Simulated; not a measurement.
# CH6AlBO: a few dozen steps of dynamics

What does CH6AlBO do in its first 40 fs at constant energy, with the temperature set to 1000 K?

The runs use an electronic-structure code, Gaussian basis; revPBE/6-31G*.

### 1 The relaxed structure

The geometry comes from an earlier relaxation with PBE0-D4 in a triple-zeta def2 set; it is a stationary point, not always the lowest conformer.

SMILES `B[O][AlH][CH3]`, 10 atoms, charge 0, spin multiplicity 1.

Atoms are counted from 1 here; the program's logs count them from 0.

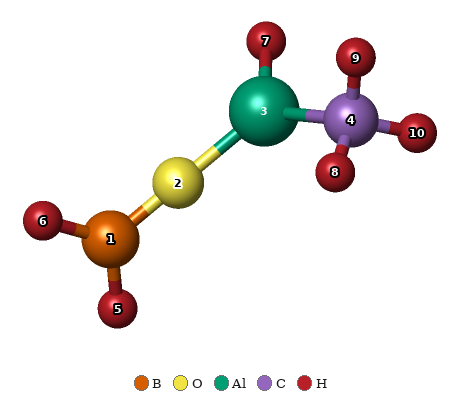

The geometry (boron orange, oxygen yellow, aluminium teal, carbon purple, hydrogen red); atoms are numbered from 1 in the order of the file.

### 2 The run

File in.yaml:

```yaml
crystal:
  periodic: [false, false, false]
  atoms:
    - {symbol: B, position_ang: [-0.645029, 2.244456, 0.602166]}
    - {symbol: O, position_ang: [0.038121, 1.150272, 0.275395]}
    - {symbol: Al, position_ang: [0.906597, -0.238751, -0.140803]}
    - {symbol: C, position_ang: [-0.057076, -1.893734, -0.445997]}
    - {symbol: H, position_ang: [-1.048252, 2.977744, -0.265436]}
    - {symbol: H, position_ang: [-0.856473, 2.491693, 1.762868]}
    - {symbol: H, position_ang: [2.472615, -0.059875, -0.247985]}
    - {symbol: H, position_ang: [-1.133206, -1.783052, -0.295533]}
    - {symbol: H, position_ang: [0.299742, -2.682593, 0.224289]}
    - {symbol: H, position_ang: [0.106062, -2.257258, -1.465964]}
basis:
  gaussian: {orbitals: "6-31G*"}
hamiltonian: {xc: {name: revPBE}}
md: {timestep: 2 fs, n_steps: 20, ensemble: nve, temperature: 1000, initial_velocities: maxwell_boltzmann, seed: 960}
```

Command:

```sh
dft run in.yaml --threads 2 --pin off --events-out ev --progress --plain --max-ram 4352MiB
```

The log of the run, shortened:

```text
Functional definition: revPBE
  name "revPBE"
  cite "Zhang & Yang, Phys. Rev. Lett. 80, 890 (1998) doi:10.1103/PhysRevLett.80.890"
  cite "Perdew, Burke & Ernzerhof, Phys. Rev. Lett. 77, 3865 (1996) doi:10.1103/PhysRevLett.77.3865"
[...]
919 factors; their error is unknown
[...]
mean field -10453.91743678 eV, -384.1743798821 hartree, gradient 3.7e-5 eV, S^2 0.000000; 0 other end points of the search recorded, 0 dependent functions left out
[...]
reference -10453.91749094 eV, -384.1743818721 hartree; 19, 19 occupied and 57, 57 virtual orbitals, 919 factors
md step     0: t =     0.00 fs  T =  1000.0 K  F+E_penalty+E_count = -10453.91743678 eV  E_kin = 1.034080 eV  conserved = -10452.88335679 eV  (26 SCF iters)
[...]
md step     5: t =    10.00 fs  T =   469.0 K  F+E_penalty+E_count = -10453.28448584 eV  E_kin = 0.484973 eV  conserved = -10452.79951247 eV  (28 SCF iters)
[...]
md step    10: t =    20.00 fs  T =   546.9 K  F+E_penalty+E_count = -10453.34375953 eV  E_kin = 0.565587 eV  conserved = -10452.77817272 eV  (29 SCF iters)
[...]
md step    15: t =    30.00 fs  T =   397.1 K  F+E_penalty+E_count = -10453.20569552 eV  E_kin = 0.410605 eV  conserved = -10452.79509067 eV  (28 SCF iters)
[...]
md step    19: t =    38.00 fs  T =   429.4 K  F+E_penalty+E_count = -10453.23832814 eV  E_kin = 0.444055 eV  conserved = -10452.79427268 eV  (30 SCF iters)
[...]
md step    20: t =    40.00 fs  T =   485.3 K  F+E_penalty+E_count = -10453.32414816 eV  E_kin = 0.501825 eV  conserved = -10452.82232339 eV  (27 SCF iters)
Total energy: -10453.32420234 eV, -384.1525789183 hartree
Atom 0 at    -0.627965     2.281186     0.575034 Å, force     0.774195    -0.375442    -1.544961 eV/Å
Atom 1 at    -0.146026     1.007306     0.403669 Å, force     1.204087     0.304827    -0.238532 eV/Å
Atom 2 at     1.035067    -0.229563    -0.216947 Å, force    -1.988112     0.906781    -0.220880 eV/Å
Atom 3 at    -0.102012    -1.801020    -0.406937 Å, force    -1.805997     0.155849    -3.363875 eV/Å
Atom 4 at    -0.386589     3.213423    -0.255591 Å, force    -0.065410    -0.781869     0.668509 eV/Å
Atom 5 at    -1.362504     2.436605     1.473570 Å, force    -0.592397     0.348099     0.867599 eV/Å
Atom 6 at     2.572526    -0.070222    -0.478218 Å, force     0.437549     0.227421     0.152836 eV/Å
Atom 7 at    -1.214468    -1.549414    -0.389375 Å, force     1.109396     0.144132     0.467291 eV/Å
Atom 8 at     0.165411    -2.274787     0.482263 Å, force     0.181184    -1.775705     2.024366 eV/Å
Atom 9 at    -0.097473    -2.544380    -1.292650 Å, force     0.745504     0.845907     1.187647 eV/Å
Dipole moment:     0.257526    -0.362684    -0.062528 e Å
```

Run time: 28 s. Hardware: 2 threads of Arm Neoverse V1, shared host.

### 3 The trajectory

Step by step, with energies from the first frame:

```
time (fs)  T (K)  potential (meV)  conserved (meV)  B1–H6 (Å)
      0.0   1000              0.0             0.00      1.205
      2.0    578            588.8           152.37      1.065
      4.0    571            490.1            46.70      1.132
      6.0    612            461.3            59.84      1.296
      8.0    367            755.0           100.81      1.402
     10.0    469            633.0            83.85      1.401
     12.0    721            339.8            51.05      1.294
     14.0    565            501.2            51.11      1.128
     16.0    457            691.1           129.99      1.064
     18.0    639            415.4            41.68      1.210
     20.0    547            573.7           105.18      1.363
     22.0    505            614.4           102.56      1.427
     24.0    557            565.7           107.61      1.379
     26.0    679            385.0            53.00      1.236
     28.0    350            785.7           113.64      1.079
     30.0    397            711.7            88.27      1.106
     32.0    603            449.0            38.63      1.271
     34.0    321            824.2           122.23      1.396
     36.0    277            850.4           103.01      1.419
     38.0    429            679.1            89.08      1.333
     40.0    485            593.3            61.03      1.171
```

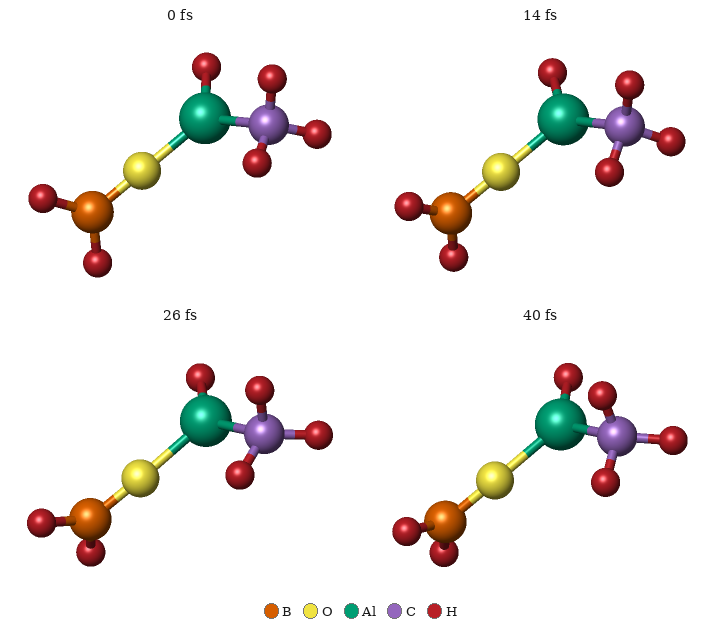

Four frames; sticks are those of the first frame.

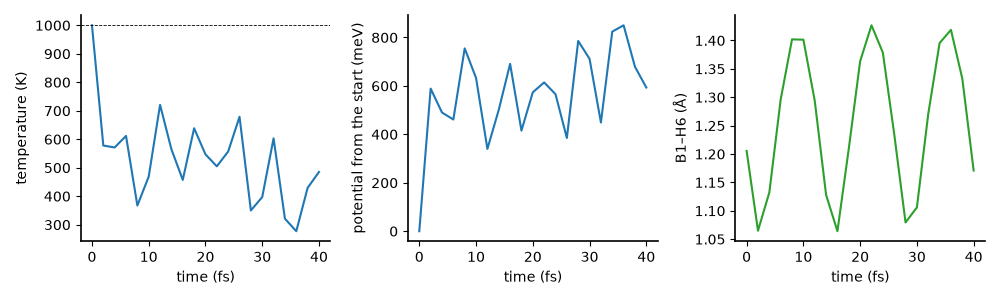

Temperature (the set value dashed), potential energy and the bond that swings most.

Positions (Å) and forces (eV/Å) at 40.0 fs:

```xyz
10

B    -0.628    2.281    0.575    0.774   -0.375   -1.545
O    -0.146    1.007    0.404    1.204    0.305   -0.239
Al    1.035   -0.230   -0.217   -1.988    0.907   -0.221
C    -0.102   -1.801   -0.407   -1.806    0.156   -3.364
H    -0.387    3.213   -0.256   -0.065   -0.782    0.669
H    -1.363    2.437    1.474   -0.592    0.348    0.868
H     2.573   -0.070   -0.478    0.438    0.227    0.153
H    -1.214   -1.549   -0.389    1.109    0.144    0.467
H     0.165   -2.275    0.482    0.181   -1.776    2.024
H    -0.097   -2.544   -1.293    0.746    0.846    1.188
```

### 4 What came out

| quantity | value |
| --- | --- |
| length | 20 steps of 2.0 fs |
| temperature, first and last frame | 1000, 485 K |
| temperature, second half | mean 468 K, from 277 to 679 K |
| swing of the potential | 850 meV |
| largest change of the conserved energy | 152.37 meV |
| range of B1–H6 | 1.064 to 1.427 Å |

From 1000 K at the start the temperature swings between 277 and 1000 K: with 10 atoms it has no steady value yet; starting near a minimum, about half of the kinetic energy flows into the potential. The conserved energy moves by 152.37 meV, 17.9 % of the potential's swing: the step is long for the fastest motion. B1–H6 swings most, by 0.36 Å; no bond breaks. A run of 40 fs gives no averages.
